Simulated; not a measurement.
# H_i (antibonding, by C) in C (Fd-3m), charge 0

Aim: the structure, spin and electronic states of H_i (antibonding, by C) in C (Fd-3m) with charge 0. The model is a cell of 128 host atoms with 1 H put in.

Method: plane-wave PAW DFT, PBEsol; relaxation and single points of a defect supercell.

### 1. The structure

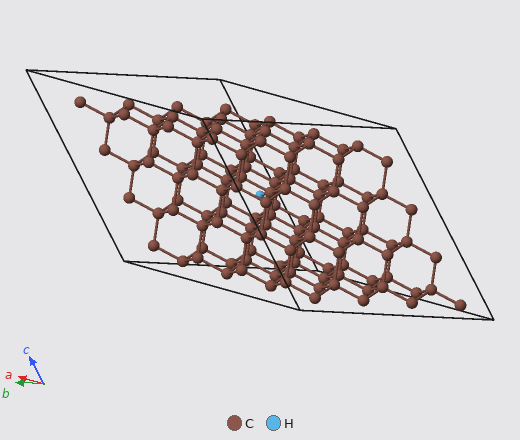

The cell as given, from a free direction (carbon brown, hydrogen blue).

The cell holds 129 atoms: 128 C and 1 H. Cell: a = 10.353 Å, b = 10.353 Å, c = 10.353 Å, α = 60.0°, β = 60.0°, γ = 60.0°. It derives from C (space group Fd-3m). Nearest the centre at fractional (0.634, 0.455, 0.455): H129 at 0.00 Å, C85 at 1.13 Å, C84 at 1.61 Å, C78 at 1.61 Å, C86 at 1.61 Å, C109 at 1.79 Å, C115 at 1.79 Å, C117 at 1.79 Å.

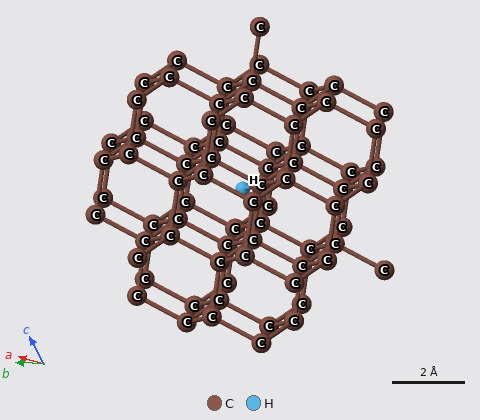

The atoms within 5 Å of the centre.

The host's dielectric constants go in as inputs: 5.87 for the electrons alone, 5.87 with the ions, from a response run on this crystal (DFPT, PBEsol) at that run's own cell.

The relaxed host is scaled by +3.0 % along all axes; the dielectric constants are those of the unstrained host.

The cell's shortest repeat is 10.4 Å.

The run is spin-polarised, with the moment locked to 1 μB.

### 2. Geometry, PBEsol

Each atom starts 0.05 Å or so off its site in a random direction: a symmetric start keeps its symmetry, and would miss off-centre moves and Jahn–Teller distortions. Forces are taken at one point at (¼, ¼, ¼). The electron count is odd, so at least one spin is unpaired; this run locks the moment at 1 μB.

File q0_M1.relax/input.yaml:

```yaml
crystal:
  lattice:
    - [0.0, 7.32074943, 7.32074943]
    - [7.32074943, 0.0, 7.32074943]
    - [7.32074943, 7.32074943, 0.0]
  atoms:
    - { symbol: C, position: [0.0, 0.0, 0.0] }
    - { symbol: C, position: [0.0625, 0.0625, 0.0625] }
[... 8 atom lines left out ...]
    - { symbol: C, position: [0.0, 0.25, 0.25] }
    - { symbol: C, position: [0.0625, 0.3125, 0.3125] }
    - { symbol: C, position: [0.0, 0.25, 0.5] }
[... 5 atom lines left out ...]
    - { symbol: C, position: [0.0, 0.5, 0.25] }
[... 26 atom lines left out ...]
    - { symbol: C, position: [0.3125, 0.3125, 0.5625] }
[... 1 atom line left out ...]
    - { symbol: C, position: [0.3125, 0.3125, 0.8125] }
[... 3 atom lines left out ...]
    - { symbol: C, position: [0.3125, 0.5625, 0.3125] }
    - { symbol: C, position: [0.25, 0.5, 0.5] }
    - { symbol: C, position: [0.3125, 0.5625, 0.5625] }
    - { symbol: C, position: [0.25, 0.5, 0.75] }
    - { symbol: C, position: [0.3125, 0.5625, 0.8125] }
[... 3 atom lines left out ...]
    - { symbol: C, position: [0.3125, 0.8125, 0.3125] }
    - { symbol: C, position: [0.25, 0.75, 0.5] }
    - { symbol: C, position: [0.3125, 0.8125, 0.5625] }
[... 7 atom lines left out ...]
    - { symbol: C, position: [0.5625, 0.0625, 0.5625] }
[... 1 atom line left out ...]
    - { symbol: C, position: [0.5625, 0.0625, 0.8125] }
[... 3 atom lines left out ...]
    - { symbol: C, position: [0.5625, 0.3125, 0.3125] }
    - { symbol: C, position: [0.5, 0.25, 0.5] }
    - { symbol: C, position: [0.5625, 0.3125, 0.5625] }
    - { symbol: C, position: [0.5, 0.25, 0.75] }
    - { symbol: C, position: [0.5625, 0.3125, 0.8125] }
[... 1 atom line left out ...]
    - { symbol: C, position: [0.5625, 0.5625, 0.0625] }
    - { symbol: C, position: [0.5, 0.5, 0.25] }
    - { symbol: C, position: [0.5625, 0.5625, 0.3125] }
    - { symbol: C, position: [0.5, 0.5, 0.5] }
    - { symbol: C, position: [0.5625, 0.5625, 0.5625] }
    - { symbol: C, position: [0.5, 0.5, 0.75] }
    - { symbol: C, position: [0.5625, 0.5625, 0.8125] }
[... 1 atom line left out ...]
    - { symbol: C, position: [0.5625, 0.8125, 0.0625] }
    - { symbol: C, position: [0.5, 0.75, 0.25] }
    - { symbol: C, position: [0.5625, 0.8125, 0.3125] }
    - { symbol: C, position: [0.5, 0.75, 0.5] }
[... 8 atom lines left out ...]
    - { symbol: C, position: [0.8125, 0.0625, 0.5625] }
[... 4 atom lines left out ...]
    - { symbol: C, position: [0.75, 0.25, 0.25] }
    - { symbol: C, position: [0.8125, 0.3125, 0.3125] }
    - { symbol: C, position: [0.75, 0.25, 0.5] }
    - { symbol: C, position: [0.8125, 0.3125, 0.5625] }
    - { symbol: C, position: [0.75, 0.25, 0.75] }
[... 2 atom lines left out ...]
    - { symbol: C, position: [0.8125, 0.5625, 0.0625] }
    - { symbol: C, position: [0.75, 0.5, 0.25] }
    - { symbol: C, position: [0.8125, 0.5625, 0.3125] }
    - { symbol: C, position: [0.75, 0.5, 0.5] }
    - { symbol: C, position: [0.8125, 0.5625, 0.5625] }
[... 4 atom lines left out ...]
    - { symbol: C, position: [0.75, 0.75, 0.25] }
[... 5 atom lines left out ...]
    - { symbol: H, position: [0.633796, 0.455401, 0.455401] }
  host:
    repeats: [4, 4, 4]
    atoms:
      - { symbol: C, position: [0.0, 0.0, 0.0] }
      - { symbol: C, position: [0.25, 0.25, 0.25] }
basis:
  ecutwfc: 420
  xc_grid: 2
hamiltonian:
  xc: pbesol
  pseudopotentials: { kind: paw, paw: { folder: soft_1 }, xc_functional: pbe }
kpoints:
  mp_grid: { grid: [1, 1, 1], shift: [0.25, 0.25, 0.25] }
magnetization:
  spin_polarized: true
  initial_magnetization: 1
  spin_locking: { lock_magnetization: hard }
scf:
  occupations: { method: fixed }
  max_iter: 100
output:
  forces: true
  charged_corrections:
    epsilon: 5.87
    static_epsilon: 5.87
    defect_position: [0.633796, 0.455401, 0.455401]
relax:
  f_tol: 0.02
  max_steps: 80
  random_displacement: { amplitude: 0.05, seed: 976 }
checkpoint:
  write: "../q0_M1.relax.run"
  compress: false
  write_wavefunctions: true
  write_every: 100000
```

Started as:

```console
> dft run input.yaml --threads 4 --pin off --max-ram 7536MiB --backend cpu --events-out ev --progress --plain --runs-dir out
```

Numbers of over 12 decimals in the logs are rounded to 6 here.

What it wrote:

```text
[... repeated set-up lines and file paths are left out, and long positions are rounded to six places ...]
Engine: dft, aarch64-unknown-linux-gnu
Pseudopotentials: kind: paw
Pseudopotential: C, paw, valence charge 4, recommended cutoff 420 eV (normal), soft_1/C.paw
Pseudopotential: H, paw, valence charge 1, recommended cutoff 420 eV (normal), soft_1/H.paw
Functional definition: PBEsol
  exchange = pbesol_x
  correlation = pbesol_c
Crystal: 129 atoms, lattice volume = 784.687 Å³
Basis set: ecut = 420 eV, 15353 PW (Γ), exchange–correlation on 144×144×144 points (8 copies of the dense FFT grid, shifted against one another)
Bands: 386, of which v1, the nominal top of the filled ones, is band 257 counted from 1 (256 counted from 0)
Symmetry: 1 space group operations
k-points: 1
Non-local potential: C, projectors of the file, l = 0: 2, l = 1: 2, l = 2: 1
Non-local potential: H, projectors of the file, l = 0: 2, l = 1: 1
PAW form: soft (Blöchl's): semilocal exchange-correlation on the pseudo side does not see the compensation charge
PAW frozen core: C, regenerated for the run's functional, and the local potential with it (the file was generated under x = pbe(κ = 0.804, μ = 0.219515), c = pbe(β = 0.066725))
PAW one-centre angular grid: C, 110 points (default); XC on 64 Gauss nodes
PAW one-centre angular grid: H, 110 points (default); XC on 64 Gauss nodes
Initial density: superposition of atomic densities (chi_scale 0.1, normalization cell)
Starting moments: Σ|m| = 1 μB on 129 of 129 sites
Initial wavefunctions: pseudopotential atomic-orbital guess
Functional: x = pbesol(κ = 0.804, μ = 0.123457), c = pbesol(β = 0.046)
SCF iter   1: F=—  HF=-31594.896256 eV  |F-HF|=—  |Δ(HF+E_count)|=         —  Δρ=6.05e-2 (↑6.05e-2 ↓6.05e-2)  dr2=7.96e1  dr2_m=1.40e-1  M=1.000 μB ∫|m|=1.002 μB  β_m=0.30  ethr=3.10e-3  ⟨swp⟩=4.0  Hψ=2614  notcnv=0  defer=248
preconditioner: auto → Resta (q_TF=auto, 2.542 Å⁻¹)  ε∞=4.4  [insulator: Δε(μ)=1.391 eV  Ē_g=16.195 eV  n_scr=228 (ndim 8)  ℏωp=30.0 eV  f_vac=0.000  ε∞_Penn≈4.4]
spin=Collinear: Resta preconditioning applied to the charge; magnetization (m = ρ↑ − ρ↓) channel mixes plain (no charge-response kernel on spin).
SCF iter   2: F=—  HF=-31581.257816 eV  |F-HF|=—  |Δ(HF+E_count)|=    1.36e1  Δρ=4.41e-2 (↑4.41e-2 ↓4.41e-2)  dr2=4.29e1  dr2_m=7.75e-2  M=1.000 μB ∫|m|=1.014 μB  β_m=0.65  ethr=3.10e-3  ⟨swp⟩=3.0  Hψ=1276  notcnv=0  defer=249
SCF iter   3: F=—  HF=-31565.473672 eV  |F-HF|=—  |Δ(HF+E_count)|=    1.58e1  Δρ=3.37e-3 (↑3.32e-3 ↓3.37e-3)  dr2=1.51e-1  dr2_m=3.92e-4  M=1.000 μB ∫|m|=1.071 μB  β_m=0.81  ethr=3.10e-3  ⟨swp⟩=2.5  Hψ=1061  notcnv=0  defer=246
SCF iter   4: F=—  HF=-31565.611898 eV  |F-HF|=—  |Δ(HF+E_count)|=   1.38e-1  Δρ=9.74e-4 (↑9.74e-4 ↓9.52e-4)  dr2=1.76e-2  dr2_m=4.22e-5  M=1.000 μB ∫|m|=1.078 μB  β_m=0.88  ethr=2.94e-5  ⟨swp⟩=2.5  Hψ=1083  notcnv=0  defer=255
SCF iter   5: F=—  HF=-31565.623724 eV  |F-HF|=—  |Δ(HF+E_count)|=   1.18e-2  Δρ=2.36e-4 (↑2.35e-4 ↓2.36e-4)  dr2=1.55e-3  dr2_m=2.10e-6  M=1.000 μB ∫|m|=1.080 μB  β_m=0.80  ethr=3.43e-6  ⟨swp⟩=2.5  Hψ=1048  notcnv=0  defer=255
SCF iter   6: F=—  HF=-31565.622981 eV  |F-HF|=—  |Δ(HF+E_count)|=   7.43e-4  Δρ=5.29e-5 (↑5.29e-5 ↓5.03e-5)  dr2=3.25e-5  dr2_m=3.93e-7  M=1.000 μB ∫|m|=1.081 μB  β_m=0.90  ethr=3.02e-7  ⟨swp⟩=2.0  Hψ=1043  notcnv=0  defer=242
SCF iter   7: F=-31565.623015 eV  HF=-31565.623020 eV  |F-HF|=4.60e-6  |Δ(HF+E_count)|=   3.90e-5  Δρ=1.55e-5 (↑1.55e-5 ↓1.55e-5)  dr2=6.94e-6  dr2_m=2.32e-8  M=1.000 μB ∫|m|=1.081 μB  ethr=1.95e-9  ⟨swp⟩=3.5  Hψ=1807  notcnv=0
SCF 1 converged in 7 iterations: F = -31565.623015 eV  dr2 = 6.94e-6
  greatest PAW one-centre occupation: 0.657 electrons in one spin orbital (limit 2), on the C atom at site 53 (counted from 0), in its partial waves of l = 0
relax step   1: F+E_penalty+E_count = -31565.62301496 eV  Δ(F+E_penalty+E_count) = +0.000e0 eV  max|allowed force component| = 3.513e0 eV/Å  Δτ_max = 0.0000 Å  (7 SCF iters, dr2 threshold 1.00e-5 eV, accepted)
[... the SCF cycles and remarks between the steps are left out from here to the last step ...]
relax step   2: F+E_penalty+E_count = -31570.71598223 eV  Δ(F+E_penalty+E_count) = -5.093e0 eV  max|allowed force component| = 1.805e0 eV/Å  Δτ_max = 0.1079 Å  (5 SCF iters, dr2 threshold 1.00e-4 eV, accepted)
relax step   3: F+E_penalty+E_count = -31572.22907845 eV  Δ(F+E_penalty+E_count) = -1.513e0 eV  max|allowed force component| = 3.358e-1 eV/Å  Δτ_max = 0.2000 Å  (6 SCF iters, dr2 threshold 1.00e-4 eV, accepted)
relax step   4: F+E_penalty+E_count = -31572.34546822 eV  Δ(F+E_penalty+E_count) = -1.164e-1 eV  max|allowed force component| = 9.127e-2 eV/Å  Δτ_max = 0.1740 Å  (7 SCF iters, dr2 threshold 7.05e-6 eV, accepted)
relax step   5: F+E_penalty+E_count = -31572.34690472 eV  Δ(F+E_penalty+E_count) = -1.436e-3 eV  max|allowed force component| = 7.145e-2 eV/Å  Δτ_max = 0.0111 Å  (6 SCF iters, dr2 threshold 5.21e-7 eV, accepted)
relax step   6: F+E_penalty+E_count = -31572.34732868 eV  Δ(F+E_penalty+E_count) = -4.240e-4 eV  max|allowed force component| = 2.013e-2 eV/Å  Δτ_max = 0.0046 Å  (6 SCF iters, accepted)
SCF iter   1: F=—  HF=-31572.348348 eV  |F-HF|=—  |Δ(HF+E_count)|=         —  Δρ=5.27e-5 (↑5.27e-5 ↓4.43e-5)  dr2=3.04e-5  dr2_m=3.22e-6  M=1.000 μB ∫|m|=1.081 μB  β_m=0.30  ethr=1.04e-7  ⟨swp⟩=4.5  Hψ=1459  notcnv=0  defer=252
SCF iter   2: F=—  HF=-31572.347650 eV  |F-HF|=—  |Δ(HF+E_count)|=   6.98e-4  Δρ=3.80e-5 (↑3.80e-5 ↓3.16e-5)  dr2=1.51e-5  dr2_m=1.70e-6  M=1.000 μB ∫|m|=1.081 μB  β_m=0.65  ethr=5.93e-9  ⟨swp⟩=2.0  Hψ=792  notcnv=0  defer=244
iter 3 did not close the SCF: its close was put off for a magnetic moment that had not settled (scf_convergence_deferred on its scf_iter line)
SCF iter   3: F=-31572.347648 eV  HF=-31572.347648 eV  |F-HF|=3.80e-8  |Δ(HF+E_count)|=   2.01e-6  Δρ=2.59e-6 (↑2.59e-6 ↓2.07e-6)  dr2=9.51e-8  dr2_m=5.36e-9  M=1.000 μB ∫|m|=1.081 μB  β_m=0.63  ethr=1.95e-11  ⟨swp⟩=3.5  Hψ=2668  notcnv=0
SCF iter   4: F=-31572.347648 eV  HF=-31572.347648 eV  |F-HF|=2.22e-10  |Δ(HF+E_count)|=   8.74e-9  Δρ=8.57e-7 (↑8.57e-7 ↓6.99e-7)  dr2=9.06e-9  dr2_m=6.59e-10  M=1.000 μB ∫|m|=1.081 μB  ethr=1.85e-11  ⟨swp⟩=1.5  Hψ=1809  notcnv=0
SCF 7 converged in 4 iterations: F = -31572.347648 eV  dr2 = 9.06e-9
relax step   7: F+E_penalty+E_count = -31572.34764809 eV  Δ(F+E_penalty+E_count) = -3.194e-4 eV  max|allowed force component| = 3.432e-3 eV/Å  Δτ_max = 0.0016 Å  (4 SCF iters, accepted)
NSCF: frozen V_eff on 1 k-points
the band table was solved once a step of the walk had ended and its energy, with any forces and stress, was formed, with the checks that follow a solve (3694 applications of the Hamiltonian). They found nothing against the state; [...]
SCF converged after 4 iterations
Magnetization: 1.0000 μB (257.0000 up, 256.0000 down)
Absolute magnetization: 1.0831 μB (∫|ρ↑−ρ↓|, with the PAW one-centre terms)
Spin contamination: 0.0017 ħ² per cell (⟨S²⟩ above its minimum at these occupations)
Per-site moments (μB) at R_I (Å): [(7.354620355444113e-5, 0.653364), (1.7234845781739456e-5, 0.653347), (0.000238678, 0.653054), [... 126 left out ...]
Free energy (F): -31572.347648 eV
Harris-Foulkes:  -31572.347648 eV  (|F-HF|=2.22e-10)
Internal energy: -31572.347648 eV  (E = F + TS)
E sigma→0 (E₀):  -31572.347648 eV
Fermi energy:    13.782269 (↑ 13.782269, ↓ 11.803838) eV
--- Per-component energies (eV) ---
  E_band       = 1775.187319
  E_kinetic    = 11178.231163
  E_local      = -7399.964005  (includes V_loc(G=0)·N_el)
  E_nonlocal   = 2899.982477
  E_hartree    = 1737.157316
  E_xc         = -5988.721781
  E_vxc        = -7414.308293  (∫ρ·V_xc dr)
  E_paw        = -12266.754593  (= ΣΔE_a)
  E_vpaw       = -963.069935  (= ΣTr[D̂ρ^β])
  E_aug_tail   = 0.001256  (compensation charges beyond the density's cutoff)
  E_ewald      = -21734.980345
  E_core_change = 2.700862  (= ΣΔE_core)
  E_smearing   = -0.000000  (= −TS)
  E_closure    = -0.000000  (closes the sum)
  Σ components = -31572.347648   (vs F -31572.347648, Δ=0.00e0)
--- Forces (eV/Å), atoms counted from 1 ---
  atom   1  C     -0.00033580     0.00098649     0.00028773
  atom   2  C      0.00087076    -0.00046154    -0.00055583
  [... 75 atoms left out ...]
  atom  78  C     -0.00024151    -0.00065189    -0.00230213
  [... 5 atoms left out ...]
  atom  84  C     -0.00025394    -0.00088991     0.00017937
  atom  85  C      0.00083661    -0.00244958    -0.00098754
  atom  86  C      0.00248352    -0.00091567    -0.00066184
  [... 21 atoms left out ...]
  atom 108  C     -0.00068841    -0.00185474     0.00028577
  atom 109  C     -0.00242196     0.00059280    -0.00111200
  atom 110  C      0.00017604     0.00193927    -0.00064224
  [... 4 atoms left out ...]
  atom 115  C     -0.00109673     0.00022544    -0.00014916
  [... 1 atom left out ...]
  atom 117  C      0.00164053     0.00265705     0.00343189
  [... 11 atoms left out ...]
  atom 129  H     -0.00032553    -0.00023565     0.00034537
  max |Σ_I F_I| component: 2.64e-5 eV/Å
--- Band table (eV) ---
  k-point 0 ↑: bands = ["-8.4670", "-7.6540", "-7.1869", "-7.0747", [... 378 left out ...] "22.2850", "22.2974", "22.2976", "22.3236"]
  k-point 0 ↓: bands = ["-8.4456", "-7.6288", "-7.1294", "-7.0676", [... 378 left out ...] "22.2977", "22.3080", "22.3082", "22.3287"]
--- Relaxed structure (7 steps of the walk, 7 accepted, 0 SCFs on fresh bases) ---
  F+E_penalty+E_count = -31572.34764809 eV   max|allowed force component| = 3.432e-3 eV/Å
  atoms:
    - { symbol: C, position: [-0.001089, 0.000374, 0.000718] }
    - { symbol: C, position: [0.061472, 0.062908, 0.063255] }
    [... 75 atoms left out ...]
    - { symbol: C, position: [0.559518, 0.311042, 0.565284] }
    [... 5 atoms left out ...]
    - { symbol: C, position: [0.559514, 0.564937, 0.311389] }
    - { symbol: C, position: [0.498269, 0.500618, 0.500972] }
    - { symbol: C, position: [0.559450, 0.564899, 0.565247] }
    [... 21 atoms left out ...]
    - { symbol: C, position: [0.813412, 0.311039, 0.311393] }
    - { symbol: C, position: [0.749094, 0.249793, 0.500972] }
    - { symbol: C, position: [0.813374, 0.310974, 0.565246] }
    [... 4 atoms left out ...]
    - { symbol: C, position: [0.749096, 0.500626, 0.250134] }
    [... 1 atom left out ...]
    - { symbol: C, position: [0.749109, 0.500638, 0.500989] }
    [... 11 atoms left out ...]
    - { symbol: H, position: [0.686050, 0.437583, 0.437941] }
```

Elapsed: 3.9 min, on 4 threads of Arm Neoverse V1, shared host; peak memory 3.5 GiB; 15 min of CPU time.

Step by step:

| step | energy less that of the first step (eV) | largest force component (eV/Å) |
| --- | --- | --- |
| 1 | 0.0000 | 3.5126 |
| 2 | -5.0930 | 1.8049 |
| 3 | -6.6061 | 0.3358 |
| 4 | -6.7225 | 0.0913 |
| 5 | -6.7239 | 0.0714 |
| 6 | -6.7243 | 0.0201 |
| 7 | -6.7246 | 0.0034 |

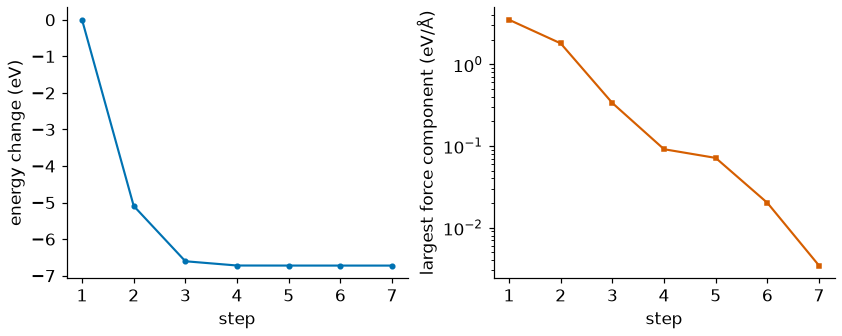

Energy and largest force along the relaxation.

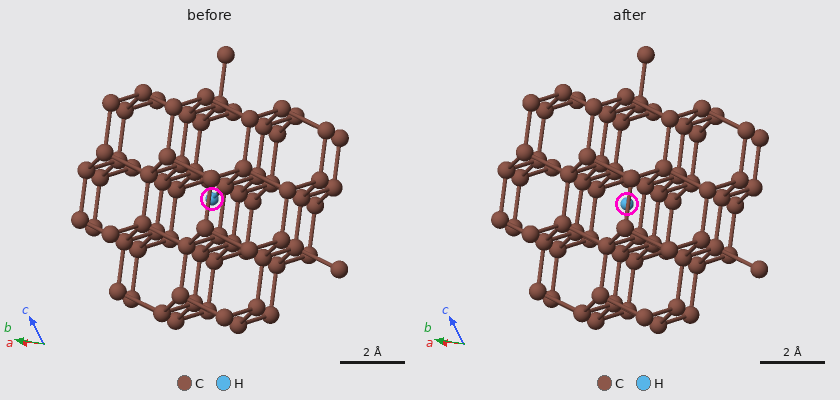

Before and after: the atoms that start within 5 Å of the centre. H129, which moves most, is ringed if it is among them.

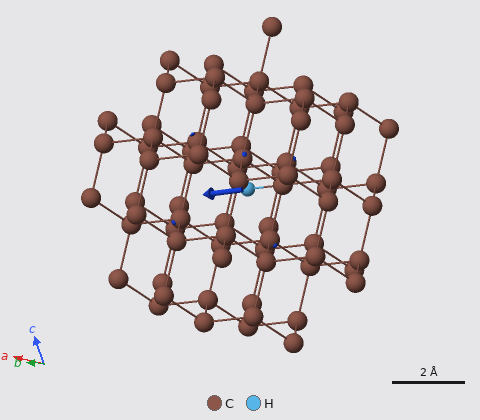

Displacements in the relaxation from the typed sites near the centre, exaggerated, the mean shift taken out; the longest in the cell stands for 0.45 Å.

The atoms that moved most (Å, from the sites as typed, ahead of the random displacement, the mean shift of all atoms taken out):

| atom | dx | dy | dz | length |
| --- | --- | --- | --- | --- |
| H129 | -0.265 | 0.255 | 0.255 | 0.448 |
| C86 | 0.031 | -0.002 | -0.002 | 0.031 |
| C84 | 0.003 | -0.030 | -0.001 | 0.030 |
| C78 | 0.003 | -0.001 | -0.029 | 0.030 |
| C116 | 0.002 | -0.002 | 0.027 | 0.027 |
| C110 | 0.002 | 0.027 | -0.002 | 0.027 |
| C108 | -0.025 | -0.001 | -0.001 | 0.025 |
| C54 | 0.015 | -0.012 | -0.012 | 0.022 |

The largest force component ends at 0.0034 eV/Å, within the tolerance of 0.02 eV/Å. The energy fell by 6.72 eV, counted from the randomly displaced start.

Neighbours of H129 at the end:

| atom | distance (Å) |
| --- | --- |
| C85 | 1.587 |
| C109 | 1.587 |
| C115 | 1.588 |
| C117 | 1.599 |
| C78 | 1.853 |
| C84 | 1.853 |
| C108 | 1.853 |
| C86 | 1.864 |
| C110 | 1.864 |
| C116 | 1.864 |

(Continued in part 2 of 2.)

[Logs are printed without paths, hosts, clocks, repeated set-up lines and the standing remarks that a program may print on its own settings, such as how far it seeks lower states.]

[Hosts, paths, dates, database ids (printed as entryN), source tags and the programs' standing remarks are cut or masked in the printed files.]

[A defect's name tells the site on which it was built; relaxed atoms can leave that site.]

[For some hosts the program warned that the k-mesh of the response run may be too coarse for force constants and the static dielectric constant; such warnings are not shown here.]
